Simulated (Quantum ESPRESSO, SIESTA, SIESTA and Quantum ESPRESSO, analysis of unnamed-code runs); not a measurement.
# Levels of P_Si in SiC (F-43m), rung by rung (SIESTA and Quantum ESPRESSO)

Question: at which Fermi levels does P_Si in SiC (F-43m) change its charge, and how much of the answer depends on the basis and the program? The model is a cell of 54 host atoms with 1 Si taken out and 1 P put in.

Method: SIESTA numerical-orbital DFT, PBEsol, DZP basis, PseudoDojo 0.4.1 potentials converted to PSML; charged supercells in a uniform background, point-charge correction with alignment at far sites, in SIESTA and Quantum ESPRESSO.

Experimental background.

For SiC, cubic 3C zincblende (literature value), “Insight into the structural, elastic and electronic properties of a new orthorhombic 6O-SiC polytype” (2020, pmc:7200658) quotes earlier work: band gap (indirect gap) 2.4 eV [literature value; measurement temperature and method not stated].

## Step 1: Set-up

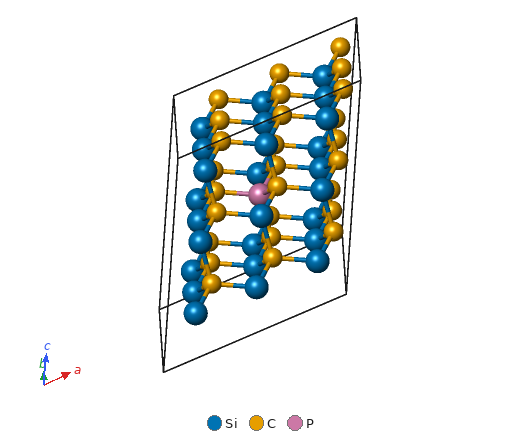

The starting structure, seen slightly off an axis (silicon blue, carbon orange, phosphorus pink).

The cell holds 54 atoms: 26 Si, 27 C and 1 P. Cell: a = 9.283 Å, b = 9.283 Å, c = 9.283 Å, α = 60.0°, β = 60.0°, γ = 60.0°. It derives from SiC (space group F-43m). Nearest the centre at fractional (0.333, 0.667, 0.667): P35 at 0.00 Å, C36 at 1.89 Å, C18 at 1.89 Å, C30 at 1.89 Å, C34 at 1.89 Å, Si25 at 3.09 Å, Si13 at 3.09 Å, Si21 at 3.09 Å.

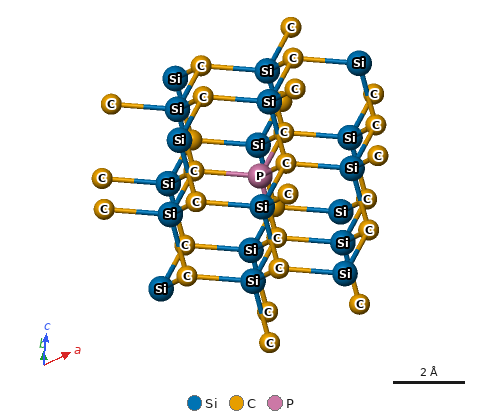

The atoms within 5 Å of the centre.

Coordinates:

```xyz
54
Lattice="0.0000 6.5644 6.5644 6.5644 0.0000 6.5644 6.5644 6.5644 0.0000" Properties=species:S:1:pos:R:3 pbc="T T T"
Si    0.0000    0.0000    0.0000
C     1.0941    1.0941    1.0941
Si    2.1882    2.1882    0.0000
C     3.2822    3.2822    1.0941
Si    4.3763    4.3763    0.0000
C     5.4703    5.4703    1.0941
Si    2.1882    0.0000    2.1882
C     3.2822    1.0941    3.2822
Si    4.3763    2.1882    2.1882
C     5.4703    3.2822    3.2822
Si    6.5644    4.3763    2.1882
C     7.6585    5.4703    3.2822
Si    4.3763    0.0000    4.3763
C     5.4703    1.0941    5.4703
Si    6.5644    2.1882    4.3763
C     7.6585    3.2822    5.4703
Si    8.7526    4.3763    4.3763
C     9.8466    5.4703    5.4703
Si    0.0000    2.1882    2.1882
C     1.0941    3.2822    3.2822
Si    2.1882    4.3763    2.1882
C     3.2822    5.4703    3.2822
Si    4.3763    6.5644    2.1882
C     5.4703    7.6585    3.2822
Si    2.1882    2.1882    4.3763
C     3.2822    3.2822    5.4703
Si    4.3763    4.3763    4.3763
C     5.4703    5.4703    5.4703
Si    6.5644    6.5644    4.3763
C     7.6585    7.6585    5.4703
Si    4.3763    2.1882    6.5644
C     5.4703    3.2822    7.6585
Si    6.5644    4.3763    6.5644
C     7.6585    5.4703    7.6585
P     8.7526    6.5644    6.5644
C     9.8466    7.6585    7.6585
Si    0.0000    4.3763    4.3763
C     1.0941    5.4703    5.4703
Si    2.1882    6.5644    4.3763
C     3.2822    7.6585    5.4703
Si    4.3763    8.7526    4.3763
C     5.4703    9.8466    5.4703
Si    2.1882    4.3763    6.5644
C     3.2822    5.4703    7.6585
Si    4.3763    6.5644    6.5644
C     5.4703    7.6585    7.6585
Si    6.5644    8.7526    6.5644
C     7.6585    9.8466    7.6585
Si    4.3763    4.3763    8.7526
C     5.4703    5.4703    9.8466
Si    6.5644    6.5644    8.7526
C     7.6585    7.6585    9.8466
Si    8.7526    8.7526    8.7526
C     9.8466    9.8466    9.8466
```

The host's dielectric constants go in as inputs: 7.10 for the electrons alone, 10.43 with the ions, from a response run on this crystal (DFPT, PBEsol, Quantum ESPRESSO) at that run's own cell.

The cell's shortest repeat is 9.3 Å.

The primitive cell was relaxed at this level beforehand, to 20.95 Å³.

The defect-free supercell was relaxed beforehand, from displaced atoms: they ended at most 0.01 Å from the sites they started about, so the symmetric structure holds.

## Step 2: Band edges

Levels are counted from the valence top, which comes from the unit cell, dense mesh; the energy of the host comes from the defect-free supercell at the defects' own k-points, so that the host's part of the sampling error cancels.

host.fdf

```
SystemName                      SiC
SystemLabel                     host
NumberOfSpecies                 2
NumberOfAtoms                   2
%block ChemicalSpeciesLabel
  1   14 Si
  2    6 C
%endblock ChemicalSpeciesLabel
LatticeConstant                 1.0 Ang
%block LatticeVectors
     0.000001000     2.188136000     2.188136000
     2.188136000     0.000001000     2.188136000
     2.188136000     2.188136000     0.000001000
%endblock LatticeVectors
AtomicCoordinatesFormat         Fractional
%block AtomicCoordinatesAndAtomicSpecies
     0.000003199     0.000003199     0.000003199  1
     0.249996972     0.249996972     0.249996972  2
%endblock AtomicCoordinatesAndAtomicSpecies
%block kgrid.MonkhorstPack
   12   0   0  0.00
    0  12   0  0.00
    0   0  12  0.00
%endblock kgrid.MonkhorstPack
XC.Functional                   GGA
XC.Authors                      PBEsol
PAO.BasisSize                   DZP
PAO.EnergyShift                 0.005 Ry
Mesh.Cutoff                     300 Ry
OccupationFunction              FD
ElectronicTemperature           0.01 eV
MaxSCFIterations                150
SCF.MustConverge                true
SCF.Mixer.Method                Pulay
SCF.Mixer.Weight                0.2
SCF.Mixer.History               10
SCF.DM.Tolerance                1.0e-4
SCF.H.Tolerance                 1.0e-3 eV
WriteForces                     true
Charge.Mulliken                 end
```

On the command line:

```bash
$ OMP_NUM_THREADS=1 siesta host.fdf > host.out
```

The program printed:

```text
Version         : 5.4.2

                           ***********************
                           *  WELCOME TO SIESTA  *
                           ***********************

[...]
reinit: Reading from file host.fdf

reinit: -----------------------------------------------------------------------
reinit: System Name: SiC
reinit: -----------------------------------------------------------------------
reinit: System Label: host
reinit: -----------------------------------------------------------------------

initatom: Reading input for the pseudopotentials and atomic orbitals ----------
Species number:   1 Atomic number:   14 Label: Si
Species number:   2 Atomic number:    6 Label: C

[... pseudopotential checks and orbital generation ...]

prinput: Basis input

PAO.BasisType split

%block ChemicalSpeciesLabel
    1   14 Si                      # Species index, atomic number, species label
    2    6 C                       # Species index, atomic number, species label
%endblock ChemicalSpeciesLabel

%block PAO.Basis                 # Define Basis set
# WARNING: This information might be incomplete!
[...]
(Free)E + p*V (eV/cell)     -278.7432
Target enthalpy (eV/cell)     -278.7457
[...]
siesta: Final energy (eV):
siesta:  Band Struct. =    -101.151306
siesta:       Kinetic =     156.951378
siesta:       Hartree =      31.268314
siesta:         Exch. =     -90.540145
siesta:         Corr. =     -11.300426
siesta:   Exch.-corr. =    -101.840571
siesta:  Ion-electron =    -210.155603
siesta:       Ion-ion =    -154.969201
siesta:         Total =    -278.745682
siesta:         Fermi =      -6.333765
[...]
siesta: Stress tensor (static) (eV/Ang**3):
siesta:    -0.000116   -0.000014   -0.000014
siesta:    -0.000014   -0.000116   -0.000014
siesta:    -0.000014   -0.000014   -0.000116
[...]
siesta: Cell volume =         20.953310 Ang**3
[...]
siesta: Pressure (static):
siesta:                Solid            Molecule  Units
siesta:           0.00000127          0.00000094  Ry/Bohr**3
siesta:           0.00011615          0.00008588  eV/Ang**3
siesta:           0.18609308          0.13758814  kBar
[...]
mulliken: Qtot =        8.000

Mulliken Atomic Populations:
Atom #   charge [q] valence [e]  Species
     1    -0.114310    4.114310  Si
     2     0.114310    3.885690  C
 Total     0.000000

Job completed
```

Elapsed: 27 s, on 1 MPI rank of Arm Neoverse V1, shared host; peak memory 0.2 GiB.

The gap at this level is 1.23 eV.

Test of the sampling: at one point at (¼, ¼, ¼) the host's energy lies 128 meV an atom above its value on the primitive cell's dense mesh, too far, so all defect runs take a 2×2×2 mesh.

(Part 1 of 3 ends here.)

[Logs are printed without paths, hosts, clocks, repeated set-up lines and the standing remarks that a program may print on its own settings, such as how far it seeks lower states.]

[Hosts, paths, dates, database ids (printed as entryN), source tags and the programs' standing remarks are cut or masked in the printed files.]

[For some hosts the program warned that the k-mesh of the response run may be too coarse for force constants and the static dielectric constant; such warnings are not shown here.]

[Charge tables in the logs are Mulliken or Hirshfeld populations, whose sizes and signs can differ; where basis functions stand at a vacancy, SIESTA counts their charge against the missing atom's valence.]

[In relaxation paths of CP2K, step 0 can be the structure after the first move, since the trajectory file begins there, and the last row can be the final structure solved once more.]

[This study's Quantum ESPRESSO runs used version 7.5.]
